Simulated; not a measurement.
# Run report: InSe, single-point calculation

- system: InSe (8 atoms in the cell)
- method: DFT r2SCAN, scalar-relativistic, plane waves, PAW, no spin polarisation

The structure derives from a Materials Project entry.

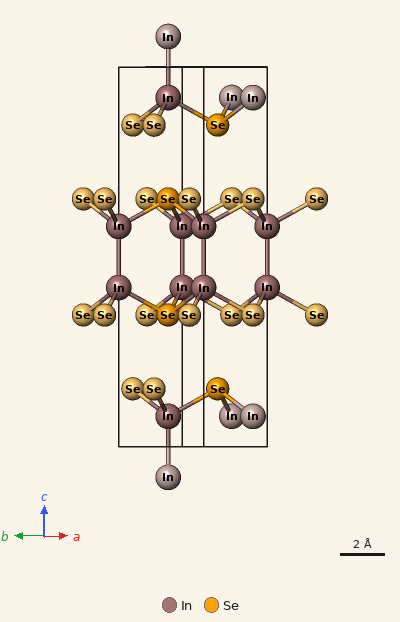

The input geometry (ball-and-stick view of the cell of the calculation, seen at an oblique angle; neighbours outside the cell are drawn fainter). An atom can appear more than once, as a periodic image.

**Results in brief**

| quantity | value |
| --- | --- |
| outcome | converged |
| space group (tolerance 0.01 Å) | P-6m2 (187) |
| electrons treated | 116 |
| free energy | −44365.2328 eV |
| Fermi energy | 6.763 eV |
| gap on the k-point mesh | 0.93 eV |
| pressure | 0.01 GPa |
| largest force (length of the vector) | 0.005 eV/Å |
| hardware | 2 threads of Intel Xeon @ 2.50GHz (Skylake/Cascade Lake), 192 GiB of memory available, shared host |
| wall time | 67 s (CPU time 2.2 min) |
| peak memory | 1.3 GiB |

**Input file**
```yaml
crystal:
  lattice:
    - [4.0432751691, 0.0, 0.0]
    - [-2.0216375846, 3.5015790109, 0.0]
    - [0.0, 0.0, 17.3942961953]
  atoms:
    - { symbol: In, position: [0.0, 1.0, 0.580400581] }
    - { symbol: In, position: [0.0, 1.0, 0.419599419] }
    - { symbol: In, position: [0.3333333333, 0.6666666667, 0.9196041326] }
    - { symbol: In, position: [0.3333333333, 0.6666666667, 0.0803958674] }
    - { symbol: Se, position: [0.6666666667, 0.3333333333, 0.8472312947] }
    - { symbol: Se, position: [0.6666666667, 0.3333333333, 0.1527687053] }
    - { symbol: Se, position: [0.3333333333, 0.6666666667, 0.6527737505] }
    - { symbol: Se, position: [0.3333333333, 0.6666666667, 0.3472262495] }
basis:
  ecutwfc: 500
kpoints:
  mp_grid: { grid: [12, 12, 2] }
hamiltonian:
  xc: r2scan
scf:
  occupations: { method: gaussian, width: 0.05 }
output:
  forces: true
  stress: true
  eigenvalues: true
```

Command:
```bash
dft run input.yaml --threads 2 --pin off --max-ram 5120MiB --backend cpu --events-out ev --progress --plain --runs-dir out
```

**The program's output**
```
Engine: dft, x86_64-unknown-linux-gnu
Pseudopotentials: kind: paw
Pseudopotential: In, paw, valence charge 13, recommended cutoff 500 eV (meta_gga), In.paw
Pseudopotential: Se, paw, valence charge 16, recommended cutoff 500 eV (meta_gga), Se.paw
Functional definition: r2SCAN
  parameter k0 = 0.174
  parameter k1 = 0.065
  parameter a1 = 4.9479
  exchange = r2scan_x(k0 = k0, k1 = k1, a1 = a1)
  correlation = r2scan_c
Crystal: 8 atoms, lattice volume = 246.266 Å³
Basis set: ecut = 500 eV, 6297 PW (Γ), exchange–correlation on 120×120×512 points (64 copies of the dense FFT grid, shifted against one another)
Bands: 70, of which v1, the nominal top of the filled ones, is band 58 counted from 1 (57 counted from 0)
Symmetry: 12 space group operations
Space group: P-6m2 (ITA 187), of the structure as read, at distance tolerance 6.3e-5 Å
k-points: 38 of 288 (time reversal used)
Non-local potential: In, projectors of the file, l = 0: 2, l = 1: 2, l = 2: 2, l = 3: 2
Non-local potential: Se, projectors of the file, l = 0: 2, l = 1: 2, l = 2: 3, l = 3: 1
PAW form: soft (Blöchl's): semilocal exchange-correlation on the pseudo side does not see the compensation charge
PAW frozen core: In, regenerated for the run's functional (the file was generated under x = pbe(κ = 0.804, μ = 0.2195149727645171), c = pbe(β = 0.06672455060314922))
PAW frozen core: Se, regenerated for the run's functional (the file was generated under x = pbe(κ = 0.804, μ = 0.2195149727645171), c = pbe(β = 0.06672455060314922))
PAW one-centre angular grid: In, 590 points (default); XC on 289 of its mesh's 2783 points in the sphere
PAW one-centre angular grid: Se, 590 points (default); XC on 160 Gauss nodes
Initial density: superposition of atomic densities (neutral atoms: chi_scale 0, normalization atom), corrected by the library's trained network
Initial wavefunctions: pseudopotential atomic-orbital guess
Functional: x = r2scan, c = r2scan; τ floored in thin density (d = 2e-4 eV/Å³)
SCF iter   1: F=—  HF=-44365.209239 eV  |F-HF|=—  |Δ(HF+E_count)|=         —  Δρ=5.72e-3  dr2=7.06e-2  dr2_τ=3.01e-2  ethr=1.77e-3  ⟨swp⟩=6.1  Hψ=10490  notcnv=0  defer=6
preconditioner: auto → Resta (q_TF=auto, 2.407 Å⁻¹)  ε∞=3.0  [insulator: Δε(μ)=0.917 eV  Ē_g=14.695 eV  σ=0.050 eV  W_gap=1.00  n_scr=66 (ndim 8)  ℏωp=20.6 eV  f_vac=0.128  D(μ)=0.00/eV (n_scr^D=0)  ε∞_Penn≈3.0]
SCF iter   2: F=—  HF=-44365.232313 eV  |F-HF|=—  |Δ(HF+E_count)|=   2.31e-2  Δρ=2.47e-3  dr2=1.12e-2  dr2_τ=4.56e-4  ethr=6.08e-5  ⟨swp⟩=2.5  Hψ=4922  notcnv=0  defer=284
SCF iter   3: F=—  HF=-44365.232520 eV  |F-HF|=—  |Δ(HF+E_count)|=   2.07e-4  Δρ=6.66e-4  dr2=1.12e-3  dr2_τ=3.72e-5  ethr=9.67e-6  ⟨swp⟩=2.0  Hψ=3702  notcnv=0  defer=170
automatic band count: iteration 3 solves 67 bands in place of 70: the levels show a gap, and the empty bands left out lie too high to hold charge; the band table lists the bands solved (type scf.n_extra_bands for more)
SCF iter   4: F=—  HF=-44365.232652 eV  |F-HF|=—  |Δ(HF+E_count)|=   1.33e-4  Δρ=1.81e-4  dr2=1.05e-4  dr2_τ=3.65e-6  ethr=9.64e-7  ⟨swp⟩=2.2  Hψ=4414  notcnv=0  defer=170
SCF iter   5: F=—  HF=-44365.232671 eV  |F-HF|=—  |Δ(HF+E_count)|=   1.82e-5  Δρ=5.25e-5  dr2=1.07e-5  dr2_τ=2.49e-7  ethr=9.04e-8  ⟨swp⟩=2.0  Hψ=4428  notcnv=0  defer=170
SCF iter   6: F=—  HF=-44365.232839 eV  |F-HF|=—  |Δ(HF+E_count)|=   1.68e-4  Δρ=1.62e-5  dr2=1.46e-6  dr2_τ=2.18e-8  ethr=9.20e-9  ⟨swp⟩=2.0  Hψ=3502  notcnv=0  defer=170
SCF iter   7: F=-44365.232839 eV  HF=-44365.232839 eV  |F-HF|=4.60e-8  |Δ(HF+E_count)|=   4.62e-7  Δρ=5.15e-6  dr2=9.13e-8  dr2_τ=6.42e-9  ethr=8.62e-11  ⟨swp⟩=8.3  Hψ=11349  notcnv=0
SCF 1 converged in 7 iterations: F = -44365.232839 eV  dr2 = 9.13e-8
  greatest PAW one-centre occupation: 1.000 electrons in one spin orbital (limit 2), on the Se atom at site 7 (counted from 0), in its partial waves of l = 2
```

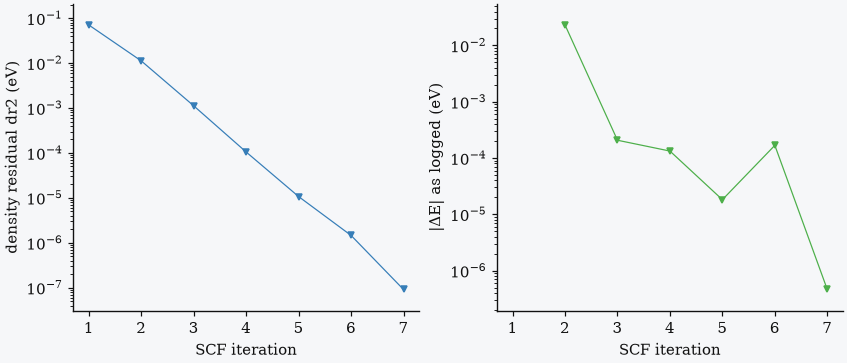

Convergence of the self-consistent field: density residual dr2 and size of the energy change against the SCF iteration. The residual falls at every step.

```
SCF converged after 7 iterations
Free energy (F): -44365.232839 eV
Harris-Foulkes:  -44365.232839 eV  (|F-HF|=4.60e-8)
Internal energy: -44365.232839 eV  (E = F + TS)
E sigma→0 (E₀):  -44365.232839 eV
Fermi energy:    6.762999 eV
--- Per-component energies (eV) ---
  E_band       = -1980.704778
  E_kinetic    = 1444.317015
  E_local      = -16357.050483  (includes V_loc(G=0)·N_el)
  E_nonlocal   = -909.621485
  E_hartree    = 7532.313914
  E_xc         = -1194.959966
  E_vxc        = -847.113080  (∫ρ·V_xc dr)
  E_paw        = -24439.543827  (= ΣΔE_a)
  E_vpaw       = -426.332872  (= ΣTr[D̂ρ^β])
  E_aug_tail   = -0.000799  (compensation charges beyond the density's cutoff)
  E_vtau       = 50.474739  (kinetic-family band-sum trace: ∫τ·v_τ [+ j·A + Jᵃ·Aᵃ] dr)
  E_ewald      = -10437.490310
  E_core_change = -3.196898  (= ΣΔE_core)
  E_smearing   = -0.000000  (= −TS)
  E_closure    = -0.000000  (closes the sum)
  Σ components = -44365.232839   (vs F -44365.232839, Δ=0.00e0)
--- Forces (eV/Å), atoms counted from 1 ---
  atom   1  In    -0.00000000     0.00000000     0.00463489
  atom   2  In    -0.00000000     0.00000000    -0.00463489
  atom   3  In    -0.00000000     0.00000000    -0.00468816
  atom   4  In    -0.00000000     0.00000000     0.00468816
  atom   5  Se     0.00000000    -0.00000000    -0.00123394
  atom   6  Se     0.00000000    -0.00000000     0.00123394
  atom   7  Se     0.00000000    -0.00000000     0.00123869
  atom   8  Se     0.00000000    -0.00000000    -0.00123869
  max |Σ_I F_I| component: 7.40e-17 eV/Å
--- Stress (GPa, compression-positive) ---
        0.007502      -0.000000       0.000000
       -0.000000       0.007502      -0.000000
        0.000000      -0.000000       0.024952
  P = ⅓ Tr σ = 0.0133 GPa (0.133 kbar)
--- Band table (eV; the first three rows and the last of 38) ---
  k-point 0: bands = ["-41.8043", "-41.8043", "-41.8043", "-41.8043", "-41.7993", "-41.7993", "-41.7993", "-41.7993", "-41.7719", "-41.7719", "-41.7719", "-41.7719", "-41.7671", "-41.7671", "-41.7671", "-41.7671", "-41.7591", "-41.7591", "-41.7544", "-41.7544", "-8.9223", "-8.9190", "-8.7303", "-8.7303", "-8.7271", "-8.7271", "-8.6445", "-8.6445", "-8.6412", "-8.6412", "-8.6295", "-8.6295", "-8.6262", "-8.6262", "-8.4418", "-8.4418", "-8.4385", "-8.4385", "-8.4322", "-8.4264", "-7.4611", "-7.3137", "-7.3083", "-7.1552", "0.0938", "0.3386", "2.2853", "2.9989", "4.9860", "4.9860", "5.0631", "5.0631", "5.0775", "5.0775", "5.0802", "5.1586", "5.1586", "6.2966", "7.2294", "8.1822", "8.8811", "8.9198", "10.9646", "10.9646", "11.0156", "11.0156", "12.3259"]
  k-point 1: bands = ["-41.8043", "-41.8043", "-41.8043", "-41.8043", "-41.7993", "-41.7993", "-41.7993", "-41.7993", "-41.7719", "-41.7719", "-41.7719", "-41.7719", "-41.7671", "-41.7671", "-41.7671", "-41.7671", "-41.7591", "-41.7591", "-41.7544", "-41.7544", "-8.9223", "-8.9190", "-8.7303", "-8.7303", "-8.7271", "-8.7271", "-8.6445", "-8.6445", "-8.6412", "-8.6412", "-8.6295", "-8.6295", "-8.6262", "-8.6262", "-8.4418", "-8.4418", "-8.4385", "-8.4385", "-8.4311", "-8.4276", "-7.4192", "-7.4158", "-7.2034", "-7.1999", "0.2030", "0.2079", "2.6129", "2.6212", "5.0093", "5.0093", "5.0109", "5.0109", "5.1318", "5.1318", "5.1332", "5.1332", "5.6112", "5.6309", "7.7813", "7.8138", "8.9018", "8.9163", "10.9887", "10.9887", "10.9903", "10.9903", "12.3677"]
  k-point 2: bands = ["-41.8043", "-41.8043", "-41.8043", "-41.8043", "-41.7993", "-41.7993", "-41.7993", "-41.7993", "-41.7719", "-41.7719", "-41.7719", "-41.7719", "-41.7672", "-41.7672", "-41.7671", "-41.7671", "-41.7591", "-41.7591", "-41.7544", "-41.7544", "-8.9227", "-8.9194", "-8.7552", "-8.7515", "-8.7289", "-8.7257", "-8.6768", "-8.6726", "-8.6396", "-8.6362", "-8.6313", "-8.6280", "-8.6263", "-8.6230", "-8.4674", "-8.4633", "-8.4425", "-8.4392", "-8.3942", "-8.3906", "-7.3849", "-7.2415", "-7.2379", "-7.0885", "0.1394", "0.3656", "2.3083", "2.9082", "4.5229", "4.6493", "4.6612", "4.8297", "4.8920", "4.9790", "4.9959", "5.0877", "5.2920", "6.2529", "7.6816", "8.4218", "9.2495", "9.2744", "10.6033", "10.6428", "11.0366", "11.0971", "11.9731"]
  k-point 37: bands = ["-41.8042", "-41.8042", "-41.8042", "-41.8042", "-41.7991", "-41.7991", "-41.7991", "-41.7991", "-41.7720", "-41.7720", "-41.7720", "-41.7720", "-41.7672", "-41.7672", "-41.7672", "-41.7672", "-41.7590", "-41.7590", "-41.7542", "-41.7542", "-9.0518", "-9.0483", "-8.9567", "-8.9532", "-8.8554", "-8.8521", "-8.7463", "-8.7431", "-8.6300", "-8.6267", "-8.5911", "-8.5878", "-8.5821", "-8.5788", "-8.4773", "-8.4764", "-8.4740", "-8.4731", "-8.2713", "-8.2678", "-6.0582", "-6.0537", "-5.9888", "-5.9843", "0.0933", "0.0958", "0.9194", "0.9196", "2.3976", "2.4232", "2.6977", "2.7338", "3.8159", "3.8603", "4.1205", "4.2948", "4.5389", "4.7057", "8.4119", "8.5207", "9.1216", "9.2321", "9.9943", "10.1716", "11.0743", "11.3713", "12.5300"]
```

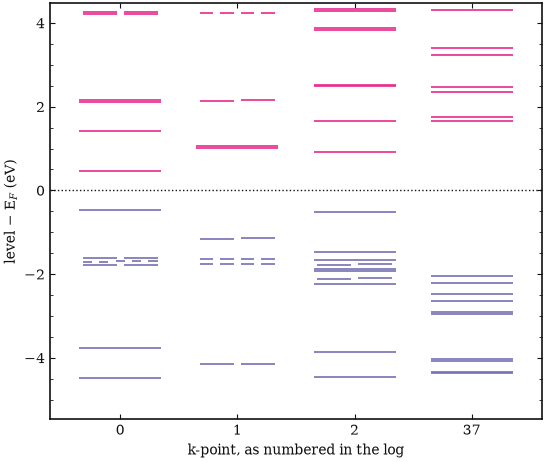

Kohn–Sham levels near the Fermi level (dotted) at the few k-points that the log prints; levels within 0.02 eV of each other stand side by side. Among these points the highest filled and lowest empty levels are 0.93 eV apart, which is the gap on the mesh.
